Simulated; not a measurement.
**The substitutional impurity Lu_Mg in MgF2 (P4_2/mnm) at charge −1**

Wanted: the geometry of Lu_Mg at charge −1 in MgF2 (P4_2/mnm), and the states that it brings. We take a cell of 72 host atoms with 1 Mg taken out and 1 Lu put in.

Method: plane-wave PAW DFT, PBEsol; relaxation and single points of a defect supercell at fixed charge in a uniform background.

## Step 1: The structure

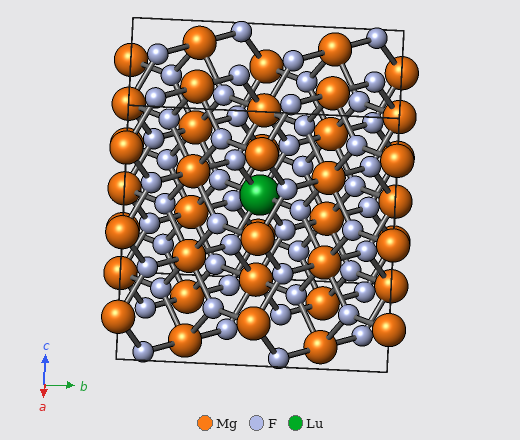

The starting structure, seen slightly off an axis (magnesium orange, fluorine light blue, lutetium green). Some periodic images of atoms are drawn too.

The cell holds 72 atoms: 23 Mg, 48 F and 1 Lu. Cell: a = 9.279 Å, b = 9.279 Å, c = 9.191 Å, α = 90.0°, β = 90.0°, γ = 90.0°. It derives from MgF2 (space group P4_2/mnm). Nearest the centre at fractional (0.500, 0.500, 0.667): Lu68 at 0.00 Å, F15 at 1.99 Å, F71 at 1.99 Å, F28 at 2.00 Å, F54 at 2.00 Å, F34 at 2.00 Å, F48 at 2.00 Å, Mg62 at 3.06 Å. The cell carries charge −1.

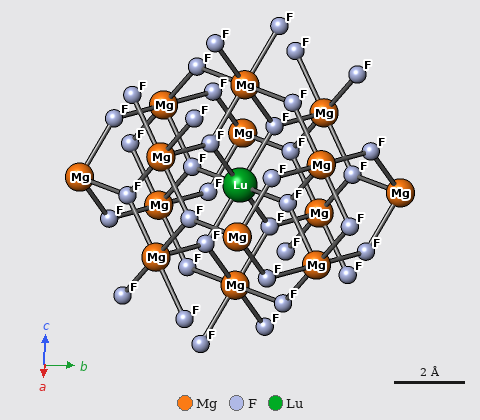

The atoms within 5 Å of the centre.

Screening for the image-charge correction: ε∞ = (2.03, 2.03, 2.06), ε0 = (5.73, 5.73, 4.84), from a response run on this crystal (DFPT, PBEsol) at that run's own cell.

The cell's shortest repeat is 9.2 Å.

## Step 2: Relaxing the atoms, PBEsol

Random displacements of about 0.05 Å break the site symmetry at the start, so that the relaxation can reach a distorted minimum if there is one. Forces are taken at one point at (¼, ¼, ¼). The cell holds 1 electron more than the neutral one, with a uniform background that keeps it neutral on the whole.

qm1.relax/input.yaml reads:

```yaml
crystal:
  lattice:
    - [9.27873723, 0.0, 0.0]
    - [0.0, 9.27873723, 0.0]
    - [0.0, 0.0, 9.19092355]
  atoms:
    - { symbol: Mg, position: [0.25, 0.25, 0.16666667] }
    - { symbol: Mg, position: [0.0, 0.0, 0.0] }
    - { symbol: F, position: [0.34826869, 0.34826869, 0.0] }
    - { symbol: F, position: [0.40173131, 0.09826869, 0.16666667] }
    - { symbol: F, position: [0.15173131, 0.15173131, 0.0] }
    - { symbol: F, position: [0.09826869, 0.40173131, 0.16666667] }
    - { symbol: Mg, position: [0.25, 0.25, 0.5] }
    - { symbol: Mg, position: [0.0, 0.0, 0.33333333] }
    - { symbol: F, position: [0.34826869, 0.34826869, 0.33333333] }
    - { symbol: F, position: [0.40173131, 0.09826869, 0.5] }
    - { symbol: F, position: [0.15173131, 0.15173131, 0.33333333] }
    - { symbol: F, position: [0.09826869, 0.40173131, 0.5] }
    - { symbol: Mg, position: [0.25, 0.25, 0.83333333] }
    - { symbol: Mg, position: [0.0, 0.0, 0.66666667] }
    - { symbol: F, position: [0.34826869, 0.34826869, 0.66666667] }
    - { symbol: F, position: [0.40173131, 0.09826869, 0.83333333] }
    - { symbol: F, position: [0.15173131, 0.15173131, 0.66666667] }
    - { symbol: F, position: [0.09826869, 0.40173131, 0.83333333] }
    - { symbol: Mg, position: [0.25, 0.75, 0.16666667] }
    - { symbol: Mg, position: [0.0, 0.5, 0.0] }
    - { symbol: F, position: [0.34826869, 0.84826869, 0.0] }
    - { symbol: F, position: [0.40173131, 0.59826869, 0.16666667] }
    - { symbol: F, position: [0.15173131, 0.65173131, 0.0] }
    - { symbol: F, position: [0.09826869, 0.90173131, 0.16666667] }
    - { symbol: Mg, position: [0.25, 0.75, 0.5] }
    - { symbol: Mg, position: [0.0, 0.5, 0.33333333] }
    - { symbol: F, position: [0.34826869, 0.84826869, 0.33333333] }
    - { symbol: F, position: [0.40173131, 0.59826869, 0.5] }
    - { symbol: F, position: [0.15173131, 0.65173131, 0.33333333] }
    - { symbol: F, position: [0.09826869, 0.90173131, 0.5] }
    - { symbol: Mg, position: [0.25, 0.75, 0.83333333] }
    - { symbol: Mg, position: [0.0, 0.5, 0.66666667] }
    - { symbol: F, position: [0.34826869, 0.84826869, 0.66666667] }
    - { symbol: F, position: [0.40173131, 0.59826869, 0.83333333] }
    - { symbol: F, position: [0.15173131, 0.65173131, 0.66666667] }
    - { symbol: F, position: [0.09826869, 0.90173131, 0.83333333] }
    - { symbol: Mg, position: [0.75, 0.25, 0.16666667] }
    - { symbol: Mg, position: [0.5, 0.0, 0.0] }
    - { symbol: F, position: [0.84826869, 0.34826869, 0.0] }
    - { symbol: F, position: [0.90173131, 0.09826869, 0.16666667] }
    - { symbol: F, position: [0.65173131, 0.15173131, 0.0] }
    - { symbol: F, position: [0.59826869, 0.40173131, 0.16666667] }
    - { symbol: Mg, position: [0.75, 0.25, 0.5] }
    - { symbol: Mg, position: [0.5, 0.0, 0.33333333] }
    - { symbol: F, position: [0.84826869, 0.34826869, 0.33333333] }
    - { symbol: F, position: [0.90173131, 0.09826869, 0.5] }
    - { symbol: F, position: [0.65173131, 0.15173131, 0.33333333] }
    - { symbol: F, position: [0.59826869, 0.40173131, 0.5] }
    - { symbol: Mg, position: [0.75, 0.25, 0.83333333] }
    - { symbol: Mg, position: [0.5, 0.0, 0.66666667] }
    - { symbol: F, position: [0.84826869, 0.34826869, 0.66666667] }
    - { symbol: F, position: [0.90173131, 0.09826869, 0.83333333] }
    - { symbol: F, position: [0.65173131, 0.15173131, 0.66666667] }
    - { symbol: F, position: [0.59826869, 0.40173131, 0.83333333] }
    - { symbol: Mg, position: [0.75, 0.75, 0.16666667] }
    - { symbol: Mg, position: [0.5, 0.5, 0.0] }
    - { symbol: F, position: [0.84826869, 0.84826869, 0.0] }
    - { symbol: F, position: [0.90173131, 0.59826869, 0.16666667] }
    - { symbol: F, position: [0.65173131, 0.65173131, 0.0] }
    - { symbol: F, position: [0.59826869, 0.90173131, 0.16666667] }
    - { symbol: Mg, position: [0.75, 0.75, 0.5] }
    - { symbol: Mg, position: [0.5, 0.5, 0.33333333] }
    - { symbol: F, position: [0.84826869, 0.84826869, 0.33333333] }
    - { symbol: F, position: [0.90173131, 0.59826869, 0.5] }
    - { symbol: F, position: [0.65173131, 0.65173131, 0.33333333] }
    - { symbol: F, position: [0.59826869, 0.90173131, 0.5] }
    - { symbol: Mg, position: [0.75, 0.75, 0.83333333] }
    - { symbol: Lu, position: [0.5, 0.5, 0.66666667] }
    - { symbol: F, position: [0.84826869, 0.84826869, 0.66666667] }
    - { symbol: F, position: [0.90173131, 0.59826869, 0.83333333] }
    - { symbol: F, position: [0.65173131, 0.65173131, 0.66666667] }
    - { symbol: F, position: [0.59826869, 0.90173131, 0.83333333] }
  host:
    repeats: [2, 2, 3]
    atoms:
      - { symbol: Mg, position: [0.5, 0.5, 0.5] }
      - { symbol: Mg, position: [0.0, 0.0, 0.0] }
      - { symbol: F, position: [0.69653738, 0.69653738, 0.0] }
      - { symbol: F, position: [0.80346262, 0.19653738, 0.5] }
      - { symbol: F, position: [0.30346262, 0.30346262, 0.0] }
      - { symbol: F, position: [0.19653738, 0.80346262, 0.5] }
total_charge: -1
basis:
  ecutwfc: 420
  xc_grid: 2
hamiltonian:
  xc: pbesol
  pseudopotentials: { kind: paw, paw: { folder: soft_1 }, xc_functional: pbe }
kpoints:
  mp_grid: { grid: [1, 1, 1], shift: [0.25, 0.25, 0.25] }
scf:
  occupations: { method: fixed }
  max_iter: 100
output:
  forces: true
  charged_corrections:
    epsilon: [2.03, 2.03, 2.06]
    static_epsilon: [5.73, 5.73, 4.84]
    defect_position: [0.5, 0.5, 0.666667]
relax:
  f_tol: 0.02
  max_steps: 80
  random_displacement: { amplitude: 0.05, seed: 2375 }
checkpoint:
  write: "../qm1.relax.run"
  compress: false
  write_wavefunctions: true
  write_every: 100000
```

The run is started by

```bash
dft run input.yaml --threads 4 --pin off --max-ram 7536MiB --backend cpu --events-out ev --progress --plain --runs-dir out
```

Numbers of over 12 decimals in the logs are rounded to 6 here.

The program printed:

```text
[... repeated set-up lines and file paths are left out, and long positions are rounded to six places ...]
Engine: dft, aarch64-unknown-linux-gnu
Pseudopotentials: kind: paw
Pseudopotential: Mg, paw, valence charge 10, recommended cutoff 420 eV (normal), soft_1/Mg.paw
Pseudopotential: F, paw, valence charge 7, recommended cutoff 420 eV (normal), soft_1/F.paw
Pseudopotential: Lu, paw, valence charge 25, recommended cutoff 420 eV (normal), soft_1/Lu.paw
Functional definition: PBEsol
  exchange = pbesol_x
  correlation = pbesol_c
Crystal: 72 atoms, lattice volume = 791.292 Å³
Basis set: ecut = 420 eV, 15483 PW (Γ), exchange–correlation on 128×128×128 points (8 copies of the dense FFT grid, shifted against one another)
Bands: 368, of which v1, the nominal top of the filled ones, is band 296 counted from 1 (295 counted from 0)
Symmetry: 1 space group operations
k-points: 1
Non-local potential: Mg, projectors of the file, l = 0: 3, l = 1: 2, l = 2: 1
Non-local potential: F, projectors of the file, l = 0: 2, l = 1: 2, l = 2: 1
Non-local potential: Lu, projectors of the file, l = 0: 3, l = 1: 2, l = 2: 2, l = 3: 3
PAW form: soft (Blöchl's): semilocal exchange-correlation on the pseudo side does not see the compensation charge
PAW frozen core: Mg, regenerated for the run's functional, and the local potential with it (the file was generated under x = pbe(κ = 0.804, μ = 0.219515), c = pbe(β = 0.066725))
PAW frozen core: F, regenerated for the run's functional, and the local potential with it (the file was generated under x = pbe(κ = 0.804, μ = 0.219515), c = pbe(β = 0.066725))
PAW frozen core: Lu, regenerated for the run's functional, and the local potential with it (the file was generated under x = pbe(κ = 0.804, μ = 0.219515), c = pbe(β = 0.066725))
PAW one-centre angular grid: Mg, 110 points (default); XC on 64 Gauss nodes
PAW one-centre angular grid: F, 110 points (default); XC on 64 Gauss nodes
PAW one-centre angular grid: Lu, 590 points (default); XC on 64 Gauss nodes
Initial density: superposition of atomic densities (chi_scale 0.1, normalization cell, long waves kept (reshape's long-wave potential 0.62 eV rms))
Initial wavefunctions: pseudopotential atomic-orbital guess
Functional: x = pbesol(κ = 0.804, μ = 0.123457), c = pbesol(β = 0.046)
SCF iter   1: F=—  HF=-97177.181792 eV  |F-HF|=—  |Δ(HF+E_count)|=         —  Δρ=1.75e-1  dr2=4.42e2  ethr=3.10e-3  ⟨swp⟩=4.0  Hψ=1154  notcnv=0  defer=70
preconditioner: auto → Resta (q_TF=auto, 2.599 Å⁻¹)  ε∞=3.1  [insulator: Δε(μ)=0.088 eV  Ē_g=18.207 eV  n_scr=250 (ndim 8)  ℏωp=26.4 eV  f_vac=0.005  ε∞_Penn≈3.1]
SCF iter   2: F=—  HF=-97168.428144 eV  |F-HF|=—  |Δ(HF+E_count)|=    8.75e0  Δρ=5.53e-1  dr2=2.89e3  ethr=3.10e-3  ⟨swp⟩=4.0  Hψ=846  notcnv=0  defer=70  recentre
SCF iter   3: F=—  HF=-97157.360224 eV  |F-HF|=—  |Δ(HF+E_count)|=    1.11e1  Δρ=1.18e-1  dr2=1.36e2  ethr=3.10e-3  ⟨swp⟩=4.0  Hψ=748  notcnv=0  defer=68
SCF iter   4: F=—  HF=-97137.453365 eV  |F-HF|=—  |Δ(HF+E_count)|=    1.99e1  Δρ=8.28e-2  dr2=7.22e1  ethr=3.10e-3  ⟨swp⟩=3.0  Hψ=678  notcnv=0  defer=68
SCF iter   5: F=—  HF=-97122.305960 eV  |F-HF|=—  |Δ(HF+E_count)|=    1.51e1  Δρ=4.92e-2  dr2=1.27e1  ethr=3.10e-3  ⟨swp⟩=3.0  Hψ=677  notcnv=0  defer=66
SCF iter   6: F=—  HF=-97118.363018 eV  |F-HF|=—  |Δ(HF+E_count)|=    3.94e0  Δρ=3.03e-2  dr2=4.55e0  ethr=2.15e-3  ⟨swp⟩=3.0  Hψ=676  notcnv=0  defer=67
SCF iter   7: F=—  HF=-97116.917569 eV  |F-HF|=—  |Δ(HF+E_count)|=    1.45e0  Δρ=1.29e-2  dr2=7.64e-1  ethr=7.68e-4  ⟨swp⟩=3.0  Hψ=675  notcnv=0  defer=68
SCF iter   8: F=—  HF=-97116.705755 eV  |F-HF|=—  |Δ(HF+E_count)|=   2.12e-1  Δρ=6.77e-3  dr2=2.29e-1  ethr=1.29e-4  ⟨swp⟩=3.0  Hψ=578  notcnv=0  defer=70
SCF iter   9: F=—  HF=-97116.644344 eV  |F-HF|=—  |Δ(HF+E_count)|=   6.14e-2  Δρ=3.65e-3  dr2=6.64e-2  ethr=3.86e-5  ⟨swp⟩=3.0  Hψ=578  notcnv=0  defer=70
SCF iter  10: F=—  HF=-97116.618266 eV  |F-HF|=—  |Δ(HF+E_count)|=   2.61e-2  Δρ=5.91e-4  dr2=3.78e-3  ethr=1.12e-5  ⟨swp⟩=3.0  Hψ=686  notcnv=0  defer=70
SCF iter  11: F=—  HF=-97116.618783 eV  |F-HF|=—  |Δ(HF+E_count)|=   5.17e-4  Δρ=2.82e-4  dr2=6.12e-4  ethr=6.39e-7  ⟨swp⟩=3.0  Hψ=845  notcnv=0  defer=70
SCF iter  12: F=—  HF=-97116.618728 eV  |F-HF|=—  |Δ(HF+E_count)|=   5.53e-5  Δρ=9.75e-5  dr2=8.15e-5  ethr=1.03e-7  ⟨swp⟩=2.0  Hψ=598  notcnv=0  defer=70
SCF iter  13: F=—  HF=-97116.618717 eV  |F-HF|=—  |Δ(HF+E_count)|=   1.03e-5  Δρ=7.25e-5  dr2=2.20e-5  ethr=1.38e-8  ⟨swp⟩=2.0  Hψ=578  notcnv=0  defer=70
SCF iter  14: F=-97116.618711 eV  HF=-97116.618712 eV  |F-HF|=2.29e-7  |Δ(HF+E_count)|=   5.60e-6  Δρ=1.11e-5  dr2=1.05e-6  ethr=1.69e-9  ⟨swp⟩=4.0  Hψ=1150  notcnv=0
SCF 1 converged in 14 iterations: F = -97116.618711 eV  dr2 = 1.05e-6
  greatest PAW one-centre occupation: 1.000 electrons in one spin orbital (limit 2), on the Lu atom at site 67 (counted from 0), in its partial waves of l = 1
relax step   1: F+E_penalty+E_count = -97116.61871148 eV  Δ(F+E_penalty+E_count) = +0.000e0 eV  max|allowed force component| = 2.619e0 eV/Å  Δτ_max = 0.0000 Å  (14 SCF iters, dr2 threshold 1.00e-5 eV, accepted)
[... the SCF cycles and remarks between the steps are left out from here to the last step ...]
relax step   2: F+E_penalty+E_count = -97118.14923413 eV  Δ(F+E_penalty+E_count) = -1.531e0 eV  max|allowed force component| = 9.312e-1 eV/Å  Δτ_max = 0.1188 Å  (6 SCF iters, dr2 threshold 1.00e-4 eV, accepted)
relax step   3: F+E_penalty+E_count = -97118.75849130 eV  Δ(F+E_penalty+E_count) = -6.093e-1 eV  max|allowed force component| = 9.120e-2 eV/Å  Δτ_max = 0.1102 Å  (7 SCF iters, dr2 threshold 5.42e-5 eV, accepted)
relax step   4: F+E_penalty+E_count = -97118.76723861 eV  Δ(F+E_penalty+E_count) = -8.747e-3 eV  max|allowed force component| = 3.732e-2 eV/Å  Δτ_max = 0.0206 Å  (8 SCF iters, dr2 threshold 5.20e-7 eV, accepted)
relax step   5: F+E_penalty+E_count = -97118.76571756 eV  Δ(F+E_penalty+E_count) = +1.521e-3 eV  max|allowed force component| = 4.276e-2 eV/Å  Δτ_max = 0.0202 Å  (8 SCF iters, rejected (line search))
SCF iter   1: F=—  HF=-97118.767857 eV  |F-HF|=—  |Δ(HF+E_count)|=         —  Δρ=1.08e-3  dr2=9.16e-3  ethr=3.14e-5  ⟨swp⟩=4.0  Hψ=659  notcnv=0  defer=70
SCF iter   2: F=—  HF=-97118.766462 eV  |F-HF|=—  |Δ(HF+E_count)|=   1.39e-3  Δρ=5.32e-4  dr2=9.82e-4  ethr=1.55e-6  ⟨swp⟩=2.0  Hψ=404  notcnv=0  defer=70
SCF iter   3: F=—  HF=-97118.766348 eV  |F-HF|=—  |Δ(HF+E_count)|=   1.14e-4  Δρ=2.14e-4  dr2=2.01e-4  ethr=1.66e-7  ⟨swp⟩=2.0  Hψ=577  notcnv=0  defer=69
SCF iter   4: F=—  HF=-97118.766348 eV  |F-HF|=—  |Δ(HF+E_count)|=   2.88e-7  Δρ=8.26e-5  dr2=3.66e-5  ethr=3.40e-8  ⟨swp⟩=3.0  Hψ=583  notcnv=0  defer=66
SCF iter   5: F=—  HF=-97118.768211 eV  |F-HF|=—  |Δ(HF+E_count)|=   1.86e-3  Δρ=2.32e-5  dr2=2.30e-6  ethr=6.18e-9  ⟨swp⟩=3.0  Hψ=583  notcnv=0  defer=66
SCF iter   6: F=—  HF=-97118.768367 eV  |F-HF|=—  |Δ(HF+E_count)|=   1.56e-4  Δρ=9.41e-6  dr2=4.62e-7  ethr=3.89e-10  ⟨swp⟩=2.0  Hψ=598  notcnv=0  defer=66
SCF iter   7: F=-97118.768367 eV  HF=-97118.768367 eV  |F-HF|=9.97e-9  |Δ(HF+E_count)|=   1.20e-7  Δρ=2.66e-6  dr2=4.80e-8  ethr=1.69e-11  ⟨swp⟩=5.0  Hψ=1236  notcnv=0
SCF 6 converged in 7 iterations: F = -97118.768367 eV  dr2 = 4.80e-8
relax step   6: F+E_penalty+E_count = -97118.76836700 eV  Δ(F+E_penalty+E_count) = -1.128e-3 eV  max|allowed force component| = 8.094e-3 eV/Å  Δτ_max = 0.0098 Å  (7 SCF iters, accepted)
NSCF: frozen V_eff on 1 k-points
the band table was solved once a step of the walk had ended and its energy, with any forces and stress, was formed, with the checks that follow a solve (1533 applications of the Hamiltonian). They found nothing against the state; [...]
SCF converged after 7 iterations
Free energy (F): -97118.768367 eV
Harris-Foulkes:  -97118.768367 eV  (|F-HF|=9.97e-9)
Internal energy: -97118.768367 eV  (E = F + TS)
E sigma→0 (E₀):  -97118.768367 eV
Fermi energy:    9.832781 eV
--- Per-component energies (eV) ---
  E_band       = -9513.921194
  E_kinetic    = 11620.829129
  E_local      = -72123.462104  (includes V_loc(G=0)·N_el)
  E_nonlocal   = 9383.156434
  E_hartree    = 25798.558983
  E_xc         = -4500.394983
  E_vxc        = -5799.203132  (∫ρ·V_xc dr)
  E_paw        = -23485.280465  (= ΣΔE_a)
  E_vpaw       = -4192.394336  (= ΣTr[D̂ρ^β])
  E_aug_tail   = 0.029548  (compensation charges beyond the density's cutoff)
  E_ewald      = -43816.787874
  E_core_change = 4.582966  (= ΣΔE_core)
  E_smearing   = -0.000000  (= −TS)
  E_closure    = 0.000000  (closes the sum)
  E_deformation_potential = -13.270980  (in the stress; not in F)
  Σ components = -97118.768367   (vs F -97118.768367, Δ=0.00e0)
--- Forces (eV/Å), atoms counted from 1 ---
  atom   1  Mg     0.00196250     0.00190117    -0.00005830
  atom   2  Mg    -0.00043859     0.00047481     0.00232172
  [... 12 atoms left out ...]
  atom  15  F      0.00049134     0.00049883     0.00022349
  [... 12 atoms left out ...]
  atom  28  F     -0.00115634     0.00100726    -0.00227040
  [... 5 atoms left out ...]
  atom  34  F     -0.00145700     0.00152083     0.00228888
  atom  35  F     -0.00549241     0.00166665    -0.00016141
  [... 12 atoms left out ...]
  atom  48  F      0.00140850    -0.00124624    -0.00233826
  [... 5 atoms left out ...]
  atom  54  F      0.00124250    -0.00134143     0.00310368
  [... 1 atom left out ...]
  atom  56  Mg     0.00023716     0.00020963     0.00809406
  [... 5 atoms left out ...]
  atom  62  Mg     0.00000216     0.00107656    -0.00718414
  [... 5 atoms left out ...]
  atom  68  Lu     0.00069551     0.00107024    -0.00102000
  [... 2 atoms left out ...]
  atom  71  F     -0.00129290    -0.00088799     0.00046423
  [... 1 atom left out ...]
  max |Σ_I F_I| component: 1.57e-4 eV/Å
--- Charged-cell corrections in eV (Makov–Payne, q = -1.000 e, ε = [5.730, 5.730, 4.840]) ---
  F (periodic)     = -97118.768367  (uncorrected; the corrections below are reported, never added to it)
  E_corr1          = +0.406973  (monopole, q²α_M/2ε̄L, of the cell on which ε is isotropic)
  F Makov-Payne    = -97118.361394  (F + E_corr1; no measured alignment; for a localised charge, not one spread in a band: unchecked)
  no potential alignment in this run, which stands beside a crystal: run the host's input off dft write-host-input, and read the two finished runs by dft place-levels (neither reads a slab, a wire or a sheet, whose cell leaves a vacuum)
--- Band table (eV) ---
  k-point 0: bands = ["-67.8855", "-67.8853", "-67.8840", "-67.8839", [... 360 left out ...] "18.0706", "18.0947", "18.1178", "18.1363"]
--- Relaxed structure (6 steps of the walk, 5 accepted, 0 SCFs on fresh bases) ---
  F+E_penalty+E_count = -97118.76836700 eV   max|allowed force component| = 8.094e-3 eV/Å
  atoms:
    - { symbol: Mg, position: [0.249831, 0.249853, 0.166859] }
    - { symbol: Mg, position: [-0.000211, -0.000192, 0.001460] }
    [... 12 atoms left out ...]
    - { symbol: F, position: [0.338814, 0.338954, 0.666690] }
    [... 12 atoms left out ...]
    - { symbol: F, position: [0.399768, 0.599497, 0.479241] }
    [... 5 atoms left out ...]
    - { symbol: F, position: [0.400075, 0.599805, 0.854564] }
    - { symbol: F, position: [0.150980, 0.652207, 0.666942] }
    [... 12 atoms left out ...]
    - { symbol: F, position: [0.599432, 0.399764, 0.479304] }
    [... 5 atoms left out ...]
    - { symbol: F, position: [0.599749, 0.400080, 0.854499] }
    [... 1 atom left out ...]
    - { symbol: Mg, position: [0.499815, 0.499814, 0.011606] }
    [... 5 atoms left out ...]
    - { symbol: Mg, position: [0.499729, 0.499711, 0.322197] }
    [... 5 atoms left out ...]
    - { symbol: Lu, position: [0.499712, 0.499820, 0.666907] }
    [... 2 atoms left out ...]
    - { symbol: F, position: [0.660730, 0.660590, 0.667103] }
    [... 1 atom left out ...]
```

Run time: 1.9 min. Hardware: 4 threads of Arm Neoverse V1, shared host; peak memory 1.9 GiB; 7.3 min of CPU time.

Relaxation path:

```tsv
step	energy less that of the first step (eV)	largest force component (eV/Å)
1	0.0000	2.6186
2	-1.5305	0.9312
3	-2.1398	0.0912
4	-2.1485	0.0373
5	-2.1470	0.0428
6	-2.1497	0.0081
```

Relaxation step 5 was tried and not accepted.

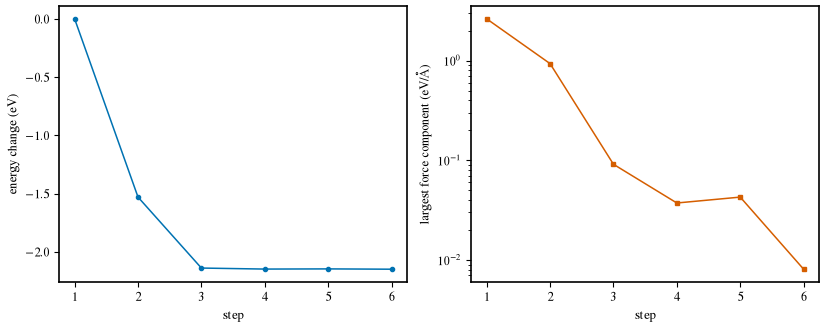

Energy and largest force along the relaxation.

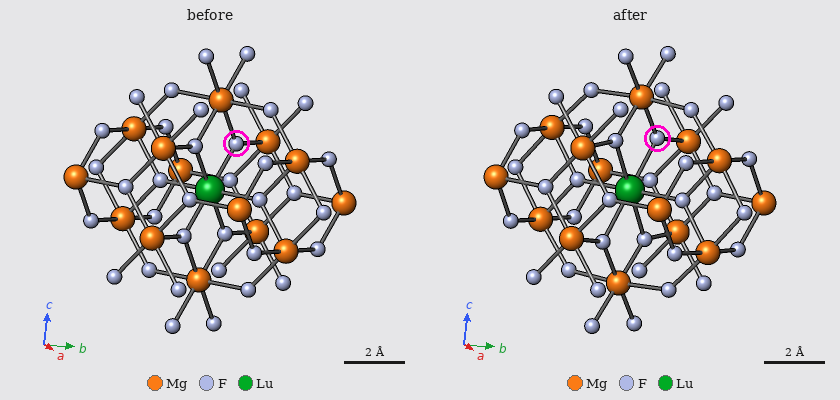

Before and after: the atoms that start within 5 Å of the centre. F34, which moves most, is ringed if it is among them.

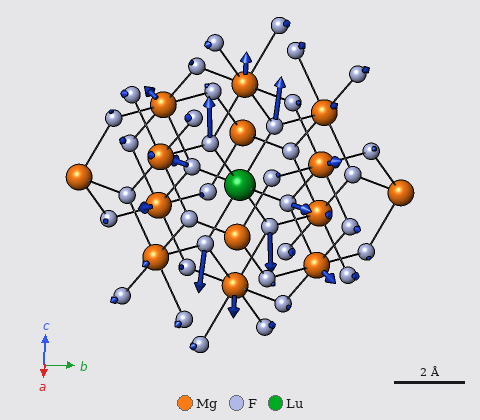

Displacements in the relaxation from the typed sites near the centre, exaggerated, the mean shift taken out; the longest in the cell stands for 0.19 Å.

The atoms that moved most (Å, from the sites as typed, ahead of the random displacement, the mean shift of all atoms taken out):

```tsv
atom	dx	dy	dz	length
F34	-0.013	0.016	0.193	0.194
F28	-0.016	0.013	-0.193	0.194
F48	0.013	-0.016	-0.192	0.194
F54	0.016	-0.013	0.192	0.193
F15	-0.086	-0.084	-0.002	0.120
F71	0.086	0.084	0.002	0.120
Mg62	0.000	-0.001	-0.105	0.105
Mg56	0.001	0.000	0.105	0.105
```

The largest force component ends at 0.0081 eV/Å, within the tolerance of 0.02 eV/Å. The energy fell by 2.15 eV, counted from the randomly displaced start.

Neighbours of Lu68 at the end:

```tsv
atom	distance (Å)
F15	2.111
F71	2.111
F34	2.166
F28	2.166
F54	2.166
F48	2.166
Mg56	3.168
Mg62	3.168
```

(Continued in part 2 of 2.)

[Logs are printed without paths, hosts, clocks, repeated set-up lines and the standing remarks that a program may print on its own settings, such as how far it seeks lower states.]

[Hosts, paths, dates, database ids (printed as entryN), source tags and the programs' standing remarks are cut or masked in the printed files.]

[A defect's name tells the site on which it was built; relaxed atoms can leave that site.]

[For some hosts the program warned that the k-mesh of the response run may be too coarse for force constants and the static dielectric constant; such warnings are not shown here.]
